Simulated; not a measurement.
## Field-gradient calculation of Na₂S

- system: Na₂S (12 atoms in the cell)
- method: DFT, r2SCAN, plane-wave PAW, default files, scalar-relativistic, no spin polarisation

It belongs to a series of runs on one base structure; here: functional r2SCAN at the relaxed positions. Figures and captions count atoms from 1; the log counts them from 0 in places.

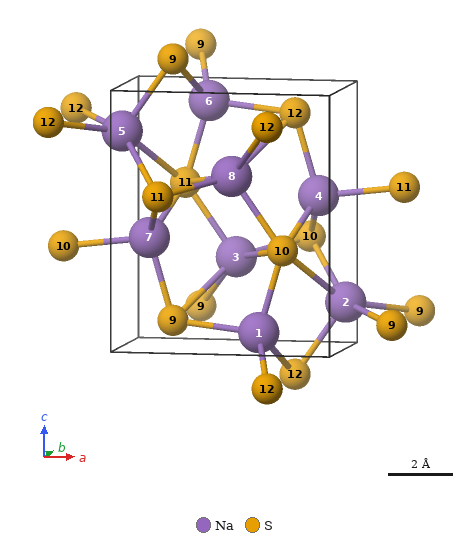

**Figure 1.** The structure as given in the input (ball-and-stick view of the cell of the calculation, seen slightly off an axis; bonded neighbours outside the cell are drawn too; atoms are numbered from 1 in the order of the input).

## Input
```yaml
crystal:
  lattice:
    - [7.06397447, 0.0, 0.0]
    - [0.0, 4.29268252, 0.0]
    - [0.0, 0.0, 8.31110711]
  atoms:
    - { symbol: Na, position: [0.644981, 0.25, 0.07293908] }
    - { symbol: Na, position: [0.97897362, 0.75, 0.16796275] }
    - { symbol: Na, position: [0.47897362, 0.75, 0.33203725] }
    - { symbol: Na, position: [0.855019, 0.75, 0.57293908] }
    - { symbol: Na, position: [0.02102638, 0.25, 0.83203725] }
    - { symbol: Na, position: [0.355019, 0.75, 0.92706092] }
    - { symbol: Na, position: [0.144981, 0.25, 0.42706092] }
    - { symbol: Na, position: [0.52102638, 0.25, 0.66796275] }
    - { symbol: S, position: [0.2531072, 0.25, 0.1123358] }
    - { symbol: S, position: [0.7531072, 0.25, 0.3876642] }
    - { symbol: S, position: [0.2468928, 0.75, 0.6123358] }
    - { symbol: S, position: [0.7468928, 0.75, 0.8876642] }
kpoints:
  mp_grid: { grid: [4, 7, 4] }
scf:
  occupations: { method: fermi_dirac, width: 0.01 }
hamiltonian:
  xc: r2scan
  pseudopotentials: { kind: paw }
output:
  forces: true
  stress: true
  populations: true
  efg:
    quadrupole_moments_barn: { Na: 0.104, S: -0.0694 }
    contact_densities: true
  write_density: true
  write_potential: true
  elf: true
  volumetric_format: npy
```

Run on 1 thread of Arm Neoverse N1, 54 GiB of memory available, shared host.

Launch command:
```bash
dft run input.yaml --threads 1 --pin off --max-ram 3072MiB --backend cpu --events-out ev --progress --plain --runs-dir out
```

## What the program printed
```
Engine: dft, aarch64-unknown-linux-gnu
Pseudopotentials: kind: paw
Pseudopotential: Na, paw, valence charge 9, recommended cutoff 500 eV (meta_gga), Na.paw
Pseudopotential: S, paw, valence charge 6, recommended cutoff 500 eV (meta_gga), S.paw
Functional definition: r2SCAN
  parameter k0 = 0.174
  parameter k1 = 0.065
  parameter a1 = 4.9479
  exchange = r2scan_x(k0 = k0, k1 = k1, a1 = a1)
  correlation = r2scan_c
Crystal: 12 atoms, lattice volume = 252.021 Å³
Basis set: ecut = 500 eV, 6365 PW (Γ), exchange–correlation on 216×128×256 points (64 copies of the dense FFT grid, shifted against one another)
Bands: 60, of which v1, the nominal top of the filled ones, is band 48 counted from 1 (47 counted from 0)
Symmetry: 8 space group operations
Space group: Pnma (ITA 62), of the structure as read, at distance tolerance 6.3e-5 Å
k-points: 36 of 112
Non-local potential: Na, projectors of the file, l = 0: 3, l = 1: 2, l = 2: 1
Non-local potential: S, projectors of the file, l = 0: 2, l = 1: 2, l = 2: 2
PAW form: soft (Blöchl's): semilocal exchange-correlation on the pseudo side does not see the compensation charge
PAW frozen core: Na, regenerated for the run's functional (the file was generated under x = pbe(κ = 0.804, μ = 0.2195149727645171), c = pbe(β = 0.06672455060314922))
PAW frozen core: S, regenerated for the run's functional (the file was generated under x = pbe(κ = 0.804, μ = 0.2195149727645171), c = pbe(β = 0.06672455060314922))
PAW one-centre angular grid: Na, 302 points (default); XC on 339 of its mesh's 2595 points in the sphere
PAW one-centre angular grid: S, 302 points (default); XC on 160 Gauss nodes
Initial density: superposition of atomic densities (neutral atoms: chi_scale 0, normalization atom), corrected by the library's trained network
Initial wavefunctions: pseudopotential atomic-orbital guess
Functional: x = r2scan, c = r2scan; τ floored in thin density (d = 2e-4 eV/Å³)
SCF iter   1: F=—  HF=-15546.963324 eV  |F-HF|=—  |Δ(HF+E_count)|=         —  Δρ=7.64e-3  dr2=6.79e-2  dr2_τ=1.47e-2  ethr=1.77e-3  ⟨swp⟩=6.7  Hψ=8176  notcnv=0  defer=19
preconditioner: auto → Resta (q_TF=auto, 2.323 Å⁻¹)  ε∞=2.8  [insulator: Δε(μ)=2.889 eV  Ē_g=9.853 eV  σ=0.010 eV  W_gap=1.00  n_scr=56 (ndim 8)  ℏωp=13.2 eV  f_vac=0.013  D(μ)=0.00/eV (n_scr^D=0)  ε∞_Penn≈2.8]
SCF iter   2: F=—  HF=-15547.033084 eV  |F-HF|=—  |Δ(HF+E_count)|=   6.98e-2  Δρ=2.60e-3  dr2=1.05e-2  dr2_τ=1.87e-3  ethr=7.07e-5  ⟨swp⟩=2.8  Hψ=4495  notcnv=0  defer=226
SCF iter   3: F=—  HF=-15547.033680 eV  |F-HF|=—  |Δ(HF+E_count)|=   5.95e-4  Δρ=8.19e-4  dr2=1.38e-3  dr2_τ=9.12e-5  ethr=1.10e-5  ⟨swp⟩=2.0  Hψ=3580  notcnv=0  defer=226
SCF iter   4: F=—  HF=-15547.033956 eV  |F-HF|=—  |Δ(HF+E_count)|=   2.76e-4  Δρ=7.38e-5  dr2=2.21e-5  dr2_τ=1.42e-6  ethr=1.43e-6  ⟨swp⟩=3.0  Hψ=3868  notcnv=0  defer=226
SCF iter   5: F=—  HF=-15547.034143 eV  |F-HF|=—  |Δ(HF+E_count)|=   1.87e-4  Δρ=2.58e-5  dr2=1.22e-6  dr2_τ=1.09e-7  ethr=2.30e-8  ⟨swp⟩=2.0  Hψ=2483  notcnv=0  defer=226
SCF iter   6: F=-15547.034144 eV  HF=-15547.034144 eV  |F-HF|=4.57e-8  |Δ(HF+E_count)|=   9.10e-7  Δρ=4.15e-6  dr2=2.94e-8  dr2_τ=2.50e-9  ethr=1.04e-10  ⟨swp⟩=14.7  Hψ=15436  notcnv=0
SCF 1 converged in 6 iterations: F = -15547.034144 eV  dr2 = 2.94e-8
  greatest PAW one-centre occupation: 1.000 electrons in one spin orbital (limit 2), on the Na atom at site 6 (counted from 0), in its partial waves of l = 0
SCF converged after 6 iterations
Free energy (F): -15547.034144 eV
Harris-Foulkes:  -15547.034144 eV  (|F-HF|=4.57e-8)
Internal energy: -15547.034144 eV  (E = F + TS)
E sigma→0 (E₀):  -15547.034144 eV
Fermi energy:    4.252624 eV
--- Per-component energies (eV) ---
  E_band       = -1804.042007
  E_kinetic    = 1399.005651
  E_local      = -10739.590614  (includes V_loc(G=0)·N_el)
  E_nonlocal   = 1040.422317
  E_hartree    = 3854.090847
  E_xc         = -666.394462
  E_vxc        = -826.837770  (∫ρ·V_xc dr)
  E_paw        = -4579.479302  (= ΣΔE_a)
  E_vpaw       = -442.415807  (= ΣTr[D̂ρ^β])
  E_aug_tail   = 0.000000  (compensation charges beyond the density's cutoff)
  E_vtau       = 57.198821  (kinetic-family band-sum trace: ∫τ·v_τ [+ j·A + Jᵃ·Aᵃ] dr)
  E_ewald      = -5854.439376
  E_core_change = -0.649205  (= ΣΔE_core)
  E_smearing   = -0.000000  (= −TS)
  E_closure    = -0.000000  (closes the sum)
  Σ components = -15547.034144   (vs F -15547.034144, Δ=0.00e0)
--- Forces (eV/Å), atoms counted from 1 ---
  atom   1  Na     0.01149264     0.00000000    -0.00425570
  atom   2  Na    -0.01491503     0.00000000     0.01362601
  atom   3  Na    -0.01491503     0.00000000    -0.01362601
  atom   4  Na    -0.01149264     0.00000000    -0.00425570
  atom   5  Na     0.01491503     0.00000000    -0.01362601
  atom   6  Na    -0.01149264     0.00000000     0.00425570
  atom   7  Na     0.01149264     0.00000000     0.00425570
  atom   8  Na     0.01491503     0.00000000     0.01362601
  atom   9  S      0.00596871    -0.00000000     0.00057912
  atom  10  S      0.00596871    -0.00000000    -0.00057912
  atom  11  S     -0.00596871    -0.00000000     0.00057912
  atom  12  S     -0.00596871    -0.00000000    -0.00057912
  max |Σ_I F_I| component: 5.20e-18 eV/Å
--- Stress (GPa, compression-positive) ---
        0.340774       0.000000       0.000000
        0.000000       0.121614       0.000000
        0.000000       0.000000       0.234143
  P = ⅓ Tr σ = 0.2322 GPa (2.322 kbar)
--- PAW observables at the nuclei: V_zz in 10²¹ V/m², potentials from the cell's mean, atoms counted from 1 ---
  atom   1  Na V_zz =    -0.614581   η = 0.4183   by run symmetry: allowed   C_q = -1.5455 MHz
            electrostatic potential = -976.477309 V   contact ρ = 5893.676199 e/Å³
  atom   2  Na V_zz =    +0.426403   η = 0.0200   by run symmetry: allowed   C_q = +1.0723 MHz
            electrostatic potential = -975.872426 V   contact ρ = 5893.024000 e/Å³
  atom   3  Na V_zz =    +0.426403   η = 0.0200   by run symmetry: allowed   C_q = +1.0723 MHz
            electrostatic potential = -975.872426 V   contact ρ = 5893.024000 e/Å³
  atom   4  Na V_zz =    -0.614581   η = 0.4183   by run symmetry: allowed   C_q = -1.5455 MHz
            electrostatic potential = -976.477309 V   contact ρ = 5893.676199 e/Å³
  atom   5  Na V_zz =    +0.426403   η = 0.0200   by run symmetry: allowed   C_q = +1.0723 MHz
            electrostatic potential = -975.872426 V   contact ρ = 5893.024000 e/Å³
  atom   6  Na V_zz =    -0.614581   η = 0.4183   by run symmetry: allowed   C_q = -1.5455 MHz
            electrostatic potential = -976.477309 V   contact ρ = 5893.676199 e/Å³
  atom   7  Na V_zz =    -0.614581   η = 0.4183   by run symmetry: allowed   C_q = -1.5455 MHz
            electrostatic potential = -976.477309 V   contact ρ = 5893.676199 e/Å³
  atom   8  Na V_zz =    +0.426403   η = 0.0200   by run symmetry: allowed   C_q = +1.0723 MHz
            electrostatic potential = -975.872426 V   contact ρ = 5893.024000 e/Å³
  atom   9  S  V_zz =    +0.624428   η = 0.7823   by run symmetry: allowed   C_q = -1.0478 MHz
            electrostatic potential = -1629.947580 V   contact ρ = 19734.735270 e/Å³
  atom  10  S  V_zz =    +0.624428   η = 0.7823   by run symmetry: allowed   C_q = -1.0478 MHz
            electrostatic potential = -1629.947580 V   contact ρ = 19734.735270 e/Å³
  atom  11  S  V_zz =    +0.624428   η = 0.7823   by run symmetry: allowed   C_q = -1.0478 MHz
            electrostatic potential = -1629.947580 V   contact ρ = 19734.735270 e/Å³
  atom  12  S  V_zz =    +0.624428   η = 0.7823   by run symmetry: allowed   C_q = -1.0478 MHz
            electrostatic potential = -1629.947580 V   contact ρ = 19734.735270 e/Å³
--- Band table (eV; the first three rows and the last of 36) ---
  k-point 0: bands = ["-50.3285", "-50.3280", "-50.3273", "-50.3268", "-49.8448", "-49.8448", "-49.8401", "-49.8401", "-20.7738", "-20.7725", "-20.7591", "-20.7574", "-20.7439", "-20.7435", "-20.7358", "-20.7321", "-20.7313", "-20.7284", "-20.7253", "-20.7225", "-20.3074", "-20.3043", "-20.2965", "-20.2955", "-20.2698", "-20.2675", "-20.2647", "-20.2633", "-20.2557", "-20.2499", "-20.2466", "-20.2447", "-8.1514", "-7.8186", "-7.8078", "-7.7803", "0.7151", "0.9402", "1.1562", "1.7904", "1.8663", "2.1799", "2.2978", "2.5541", "2.5988", "2.6673", "2.6781", "2.7931", "5.7091", "7.5197", "7.9639", "8.5705", "8.7490", "9.8124", "10.0096", "10.2801", "10.4444", "10.7876", "10.9375", "10.9387"]
  k-point 1: bands = ["-50.3284", "-50.3281", "-50.3272", "-50.3268", "-49.8448", "-49.8448", "-49.8401", "-49.8401", "-20.7739", "-20.7730", "-20.7586", "-20.7574", "-20.7437", "-20.7434", "-20.7353", "-20.7328", "-20.7309", "-20.7288", "-20.7248", "-20.7229", "-20.3070", "-20.3048", "-20.2963", "-20.2956", "-20.2694", "-20.2678", "-20.2645", "-20.2635", "-20.2550", "-20.2509", "-20.2463", "-20.2449", "-8.1162", "-7.9091", "-7.7721", "-7.7634", "0.8000", "1.0965", "1.3003", "1.4064", "1.9546", "2.2275", "2.2629", "2.3311", "2.5305", "2.6778", "2.6989", "2.7330", "6.1431", "7.7697", "7.9226", "8.5506", "8.8005", "9.8047", "9.8854", "10.0596", "10.2777", "10.5522", "10.8273", "10.8603"]
  k-point 2: bands = ["-50.3283", "-50.3283", "-50.3270", "-50.3270", "-49.8448", "-49.8448", "-49.8401", "-49.8401", "-20.7737", "-20.7737", "-20.7578", "-20.7578", "-20.7434", "-20.7434", "-20.7341", "-20.7341", "-20.7299", "-20.7299", "-20.7238", "-20.7238", "-20.3059", "-20.3059", "-20.2960", "-20.2960", "-20.2685", "-20.2685", "-20.2640", "-20.2640", "-20.2530", "-20.2530", "-20.2456", "-20.2456", "-8.0239", "-8.0239", "-7.7579", "-7.7579", "1.0432", "1.0432", "1.5016", "1.5016", "1.7039", "1.7039", "2.4198", "2.4198", "2.5481", "2.5481", "2.6975", "2.6975", "7.0305", "7.0305", "8.7017", "8.7017", "8.9140", "8.9140", "9.9617", "9.9617", "10.3594", "10.3594", "10.4493", "10.4493"]
  k-point 35: bands = ["-50.3277", "-50.3277", "-50.3274", "-50.3274", "-49.8429", "-49.8429", "-49.8419", "-49.8419", "-20.7688", "-20.7688", "-20.7654", "-20.7654", "-20.7384", "-20.7384", "-20.7373", "-20.7373", "-20.7316", "-20.7316", "-20.7303", "-20.7303", "-20.3102", "-20.3102", "-20.3096", "-20.3096", "-20.2620", "-20.2620", "-20.2617", "-20.2617", "-20.2499", "-20.2499", "-20.2483", "-20.2483", "-7.7566", "-7.7566", "-7.7521", "-7.7521", "0.8984", "0.8984", "0.8993", "0.8993", "1.9809", "1.9809", "1.9962", "1.9962", "2.3285", "2.3285", "2.3469", "2.3469", "7.5961", "7.5961", "7.6520", "7.6520", "9.1492", "9.1492", "9.2611", "9.2611", "10.9737", "10.9737", "11.1845", "11.1845"]
--- Löwdin populations: 12 sites ---
  site symbol       q [e]
     0     Na      8.3635
     1     Na      8.3449
     2     Na      8.3449
     3     Na      8.3635
     4     Na      8.3449
     5     Na      8.3635
     6     Na      8.3635
     7     Na      8.3449
     8      S      7.1980
     9      S      7.1980
    10      S      7.1980
    11      S      7.1980
  spilling = 0.003900 (of n_electrons = 96.000000)
```

## File rho_z.tsv
```
# z_ang	rho[e/angstrom^3]
# format = dft-planar-average/11
# lattice	7.063974470	0.000000000	0.000000000
# lattice	0.000000000	4.292682520	0.000000000
# lattice	0.000000000	0.000000000	8.311107110
# sites	12
# site	11	4.556129318	1.073170630	0.606204506
# site	11	6.915444658	3.219511890	1.395956406
# site	11	3.383457423	3.219511890	2.759597149
# site	11	6.039832387	3.219511890	4.761758061
# site	11	0.148529812	1.073170630	6.915150704
# site	11	2.507845152	3.219511890	7.704902604
# site	11	1.024142083	1.073170630	3.549349049
# site	11	3.680517047	1.073170630	5.551509961
# site	16	1.787942799	1.073170630	0.933634866
# site	16	5.319930034	1.073170630	3.221918689
# site	16	1.744044436	3.219511890	5.089188421
# site	16	5.276031671	3.219511890	7.377472244
0.000000	1.862703e-1
0.129861	2.216720e-1
0.259722	3.142161e-1
0.389583	4.265067e-1
0.519444	5.101509e-1
0.649305	5.307071e-1
0.779166	4.912432e-1
0.909027	4.380201e-1
1.038888	4.249024e-1
1.168749	4.625633e-1
1.298610	5.084119e-1
1.428472	5.067761e-1
1.558333	4.376654e-1
1.688194	3.239186e-1
1.818055	2.106547e-1
1.947916	1.372008e-1
2.077777	1.139703e-1
2.207638	1.372008e-1
2.337499	2.106547e-1
2.467360	3.239186e-1
2.597221	4.376654e-1
2.727082	5.067761e-1
2.856943	5.084119e-1
2.986804	4.625633e-1
3.116665	4.249024e-1
3.246526	4.380201e-1
3.376387	4.912432e-1
3.506248	5.307071e-1
3.636109	5.101509e-1
3.765970	4.265067e-1
3.895831	3.142161e-1
4.025693	2.216720e-1
4.155554	1.862703e-1
4.285415	2.216720e-1
4.415276	3.142161e-1
4.545137	4.265067e-1
4.674998	5.101509e-1
4.804859	5.307071e-1
4.934720	4.912432e-1
5.064581	4.380201e-1
5.194442	4.249024e-1
5.324303	4.625633e-1
5.454164	5.084119e-1
5.584025	5.067761e-1
5.713886	4.376654e-1
5.843747	3.239186e-1
5.973608	2.106547e-1
6.103469	1.372008e-1
6.233330	1.139703e-1
6.363191	1.372008e-1
6.493052	2.106547e-1
6.622913	3.239186e-1
6.752775	4.376654e-1
6.882636	5.067761e-1
7.012497	5.084119e-1
7.142358	4.625633e-1
7.272219	4.249024e-1
7.402080	4.380201e-1
7.531941	4.912432e-1
7.661802	5.307071e-1
7.791663	5.101509e-1
7.921524	4.265067e-1
8.051385	3.142161e-1
8.181246	2.216720e-1
```

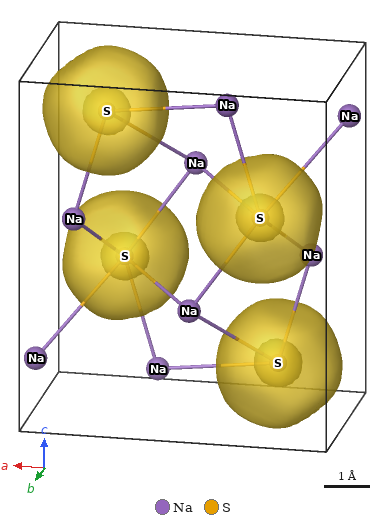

**Figure 2.** Isosurface of the ELF at 0.7 (yellow), seen at an oblique angle. Only the valence region is drawn (cores and ρ < 0.01 e/Å³ removed). Sticks mark near contacts. The outline is the cell set on symmetry axes. Along the contacts the grid gives the following. Na–S (2.79 Å): the ELF is about 0.55 at the midpoint, which marks a largely ionic contact. In a PAW calculation such maps are meaningful between the atoms, not at the nuclei.

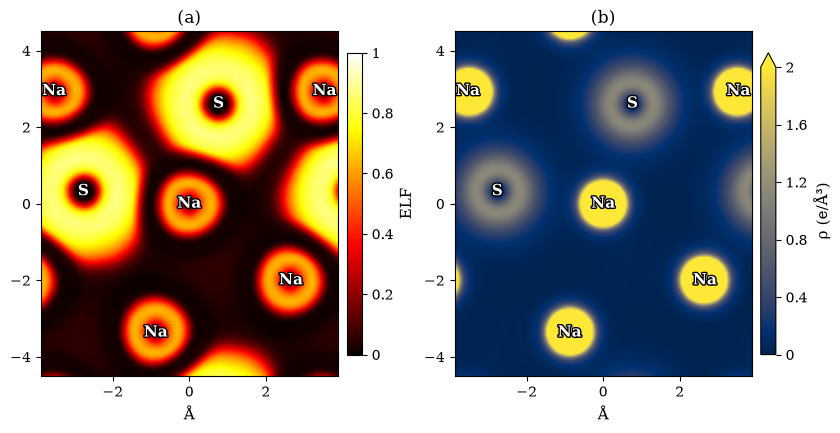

**Figure 3.** (a) electron localisation function; (b) valence electron density on the (010) plane of the conventional cell. The section cuts through Na and S sites. Na–S (2.72 Å): the density is about 0.2 e/Å³ at the midpoint; the ELF is about 0.55 at the midpoint, which marks a closed-shell, largely ionic contact. Na–S (2.79 Å): ρ is about 0.18 e/Å³ halfway; the ELF is about 0.55 at the midpoint (a largely ionic contact). Away from the nuclei the density in this plane falls to 0.01 e/Å³ at its lowest. The strong features right at Na lie inside the PAW spheres (semicore, d or f shells) and say nothing about bonding.

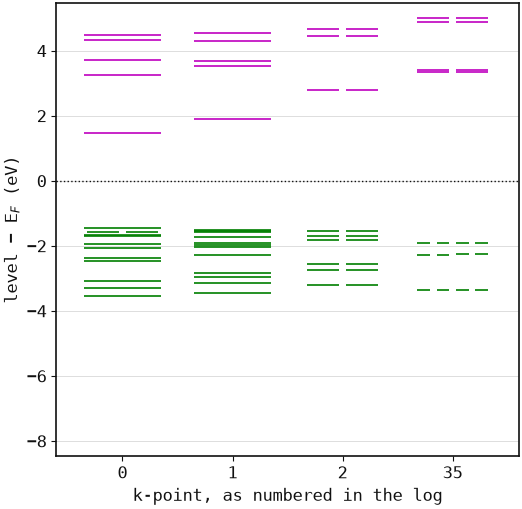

**Figure 4.** Kohn–Sham levels near the Fermi level (dotted) at the few k-points that the log prints; levels within 0.02 eV of each other stand side by side. Among these points the highest filled and lowest empty levels are 2.92 eV apart, which is the gap on the mesh.

## Key numbers

- outcome: converged
- space group (tolerance 0.01 Å): Pnma (62)
- electrons treated: 96
- free energy: −15547.0341 eV
- Fermi energy: 4.253 eV
- gap on the k-point mesh: 2.92 eV
- pressure: 0.23 GPa
- field gradient V_zz (10²¹ V/m²): Na −0.61, Na 0.43, Na 0.43, Na −0.61, Na 0.43, Na −0.61, Na −0.61, Na 0.43 (the first 8 of 12 sites)
- largest force (length of the vector): 0.020 eV/Å
- wall time: 2.8 min
- peak memory: 1.1 GiB
